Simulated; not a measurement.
ZnSeO3 (Pnma), computed twice by G0W0.

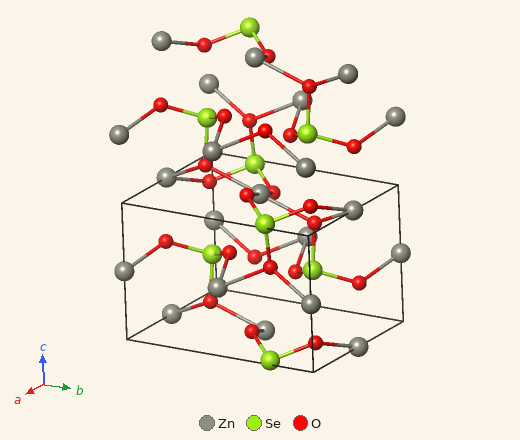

The structure (zinc grey, selenium green, oxygen red). 1×1×2 cells are drawn. Some periodic images of atoms are drawn too.

```yaml
crystal:
  lattice:
    - [6.00401, 0.00000, 0.00000]
    - [0.00000, 7.81049, 0.00000]
    - [0.00000, 0.00000, 5.13580]
  atoms:
    - { symbol: Zn, position: [0.00000, 0.50000, 0.50000] }
    - { symbol: Zn, position: [0.50000, 0.50000, 0.00000] }
    - { symbol: Zn, position: [0.50000, 0.00000, 0.00000] }
    - { symbol: Zn, position: [0.00000, 0.00000, 0.50000] }
    - { symbol: Se, position: [0.96177, 0.75000, 0.01273] }
    - { symbol: Se, position: [0.53823, 0.25000, 0.51273] }
    - { symbol: Se, position: [0.46177, 0.75000, 0.48727] }
    - { symbol: Se, position: [0.03823, 0.25000, 0.98727] }
    - { symbol: O, position: [0.19565, 0.42061, 0.87548] }
    - { symbol: O, position: [0.30435, 0.57939, 0.37548] }
    - { symbol: O, position: [0.69565, 0.07939, 0.62452] }
    - { symbol: O, position: [0.80435, 0.92061, 0.12452] }
    - { symbol: O, position: [0.80435, 0.57939, 0.12452] }
    - { symbol: O, position: [0.69565, 0.42061, 0.62452] }
    - { symbol: O, position: [0.30435, 0.92061, 0.37548] }
    - { symbol: O, position: [0.19565, 0.07939, 0.87548] }
    - { symbol: O, position: [0.07740, 0.25000, 0.31925] }
    - { symbol: O, position: [0.42260, 0.75000, 0.81925] }
    - { symbol: O, position: [0.57740, 0.25000, 0.18075] }
    - { symbol: O, position: [0.92260, 0.75000, 0.68075] }
```

The cell is the Materials Project's (PBE, PBE+U or r2SCAN) relaxed one; the ions were relaxed with r2SCAN.

The first (start r2SCAN, 4×2×4 mesh, 718 empty bands, screening to 120 eV, hard PAW files; 1 × NVIDIA GB200 (shared by 2 runs) with 16 threads of Arm Neoverse V2, shared host) gave, on its mesh: starting gap 4.17 eV, G0W0 gap 5.59 eV, RPA ε∞ (mean) 3.81, 2.4 min.

The second gave: starting gap 4.17 eV, G0W0 gap 5.59 eV, RPA ε∞ (mean) 3.81, 5.2 min.

Question: What was changed in the input? Choose among start, files, mesh, bands and cutoff, frequency model or another key.

Changed: mesh from 4×2×4 to 4×4×4. The starting gap stayed, which rules out the functional and points to the GW step. Other changes could give like numbers; this is the one that was made.

Limits: not at the basis limit; d shell near the gap, gap tends to lie low; no spin-orbit coupling; coarse k mesh.

[Paths, hosts, dates, memory and timing lines, banners, echoed tables and standing remarks are left out of the program output.]

[Logs are printed without paths, hosts, clocks, repeated set-up lines and the standing remarks that a program may print on its own settings, such as how far it seeks lower states.]

[Runs of the session that timed out or met a known fault of the program may be left out.]

[Cells called generated may have been cut or substituted from an entry of the Crystallography Open Database or the Materials Project.]

[Hosts, paths, dates, database ids (printed as entryN), source tags and the programs' standing remarks are cut or masked in the printed files.]
